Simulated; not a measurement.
# GaCuSe2: the cost of one run

Computed with an electronic-structure code (DFT PBEsol, scalar-relativistic, plane waves, PAW, unless a step's input says otherwise).

1 further run of the same task is left out (set aside as unsound or not needed).

### Step 1. The system as given

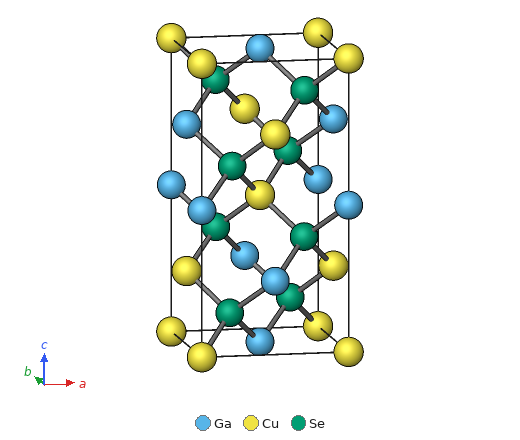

The starting structure, seen slightly off an axis (gallium blue, copper yellow, selenium teal). Atoms on the faces are drawn again on the opposite ones. The cell drawn here is the conventional one.

Coordinates:

```cif
data_structure
_symmetry_space_group_name_H-M 'I-42d'
_symmetry_Int_Tables_number 122
_cell_length_a 5.5697
_cell_length_b 5.5697
_cell_length_c 11.0744
_cell_angle_alpha 90.000
_cell_angle_beta 90.000
_cell_angle_gamma 90.000
_cell_volume 343.55
loop_
_atom_site_label
_atom_site_type_symbol
_atom_site_symmetry_multiplicity
_atom_site_Wyckoff_symbol
_atom_site_fract_x
_atom_site_fract_y
_atom_site_fract_z
_atom_site_occupancy
Ga1 Ga 4 b 0.50000 0.50000 0.00000 1
Cu1 Cu 4 a 0.00000 0.00000 0.00000 1
Se1 Se 8 d 0.24180 0.25000 0.12500 1
```

This cell was relaxed beforehand with the same method: volume 21.47 Å³/atom, gap on the mesh 0.12 eV.

### Step 2. The bulk's band edges

File input.yaml:

```yaml
crystal:
  lattice:
    - [-2.7848711786, 2.7848711786, 5.5371862054]
    - [2.7848711786, -2.7848711786, 5.5371862054]
    - [2.7848711786, 2.7848711786, -5.5371862054]
  atoms:
    - { symbol: Ga, position: [0.5, 0.5, 0.0] }
    - { symbol: Ga, position: [0.25, 0.75, 0.5] }
    - { symbol: Cu, position: [0.0, 0.0, 0.0] }
    - { symbol: Cu, position: [0.75, 0.25, 0.5] }
    - { symbol: Se, position: [0.375, 0.3667950895, 0.4917950895] }
    - { symbol: Se, position: [0.6332049105, 0.125, 1.0082049105] }
    - { symbol: Se, position: [0.875, 0.8832049105, 0.5082049105] }
    - { symbol: Se, position: [0.1167950895, 0.625, -0.0082049105] }
basis:
  ecutwfc: 420
kpoints:
  mp_grid: { grid: [10, 10, 10] }
  band_path: { path: [VBM, CBM], npoints: 2 }
hamiltonian:
  xc: pbesol
scf:
  occupations: { method: gaussian, width: 0.01 }
output:
  forces: true
  stress: true
  eigenvalues: true
```

Run with:

```bash
$ dft run input.yaml --threads 4 --pin off --max-ram 10240MiB --backend cpu --events-out ev --progress --plain --runs-dir out
```

**Question.** How long does this run take on 4 threads of Arm Neoverse V1, shared host, and how much memory does it need?

About 66 s, with a peak of 1.2 GiB.
